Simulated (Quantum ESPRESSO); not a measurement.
The O K edge of atom 3 in HfPbO3 (Pm-3m), with 2 Hf at 2.08 Å (linear, site symmetry 4/mmm), was computed in 3 ways: full core hole (charged cell), half core hole and no core hole. Program and functional: Quantum ESPRESSO XSpectra, LDA, without spin-orbit coupling, Lorentzian half width 0.4 eV; cells of 5 and 10 atoms (the run without a hole in the smaller).

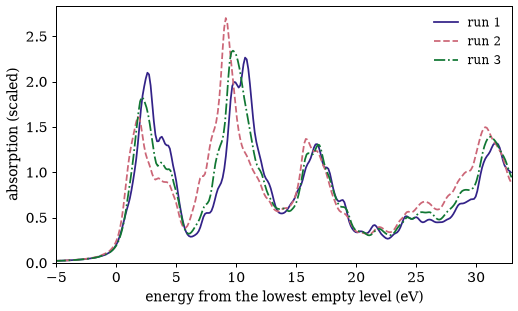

Each run is counted from its own lowest empty level or Fermi level and scaled to a mean of 1 over its first 20 eV. (XSpectra's own axis starts at xe0, in the gap; it has been shifted.)

Q: Which run is which?

Run 1: no core hole (area from −2 to 6 eV 6.7, main maxima 2.6 eV (2.10), 3.8 eV (1.39), 9.8 eV (2.00) and 10.7 eV (2.26)). Run 2: full core hole (charged cell) (area from −2 to 6 eV 5.7, main maxima 1.8 eV (1.61), 9.1 eV (2.70), 15.8 eV (1.37) and 21.9 eV (0.40)). Run 3: half core hole (area from −2 to 6 eV 6.1, main maxima 2.1 eV (1.83), 9.7 eV (2.34), 16.8 eV (1.30) and 21.9 eV (0.38)). With each curve scaled to its own mean, the area from −2 to 6 eV with the hole is 5.7 against 6.7, and the centre of weight from −1 to 20 eV moves by -0.0 eV (first and strongest maxima below 20 eV: 2.6 eV (2.10), 9.8 eV (2.00) and 10.7 eV (2.26) without the hole, 1.8 eV (1.61), 9.1 eV (2.70) and 15.8 eV (1.37) with it): the weight at the onset falls, probably as the absorber's own filled states drop away from the neighbours' empty ones and mix less with them.

Measured cost of this study's runs, whether or not they are used above (LDA, HfPbO3, cutoff 50 Ry), all on 4 MPI ranks of Intel Xeon Platinum 8375C at 2.90GHz (Ice Lake), shared host:

| program | run | atoms | k-mesh | core hole | wall time |
| --- | --- | --- | --- | --- | --- |
| Quantum ESPRESSO's pw.x | SCF | 5 | 7×7×7 | – | 17 s |
| Quantum ESPRESSO's xspectra.x | absorption spectrum | 5 | 6×6×6 | – | 42 s |
| Quantum ESPRESSO's pw.x | SCF | 10 | 4×4×4 | FCH | 42 s |
| Quantum ESPRESSO's xspectra.x | absorption spectrum | 10 | 6×6×6 | FCH | 3.3 min |
| Quantum ESPRESSO's pw.x | SCF | 10 | 4×4×4 | HCH | 45 s |
| Quantum ESPRESSO's xspectra.x | absorption spectrum | 10 | 6×6×6 | HCH | 3.5 min |

Each time is that of one step. Some steps read the files of earlier runs, which need not all be listed here.

[Hosts, paths, dates, database ids (printed as entryN), source tags and the programs' standing remarks are cut or masked in the printed files.]

[Lists of maxima count a maximum above −3 eV only where it reaches 4 % of the highest in the window and stands out from its surroundings by 2 % of it (1.5 % where it reaches 55 %); shoulders and weaker maxima are passed over, and of the rest the first, up to two pre-edge ones and the few strongest are named.]

[This study's Quantum ESPRESSO runs used version 7.5.]
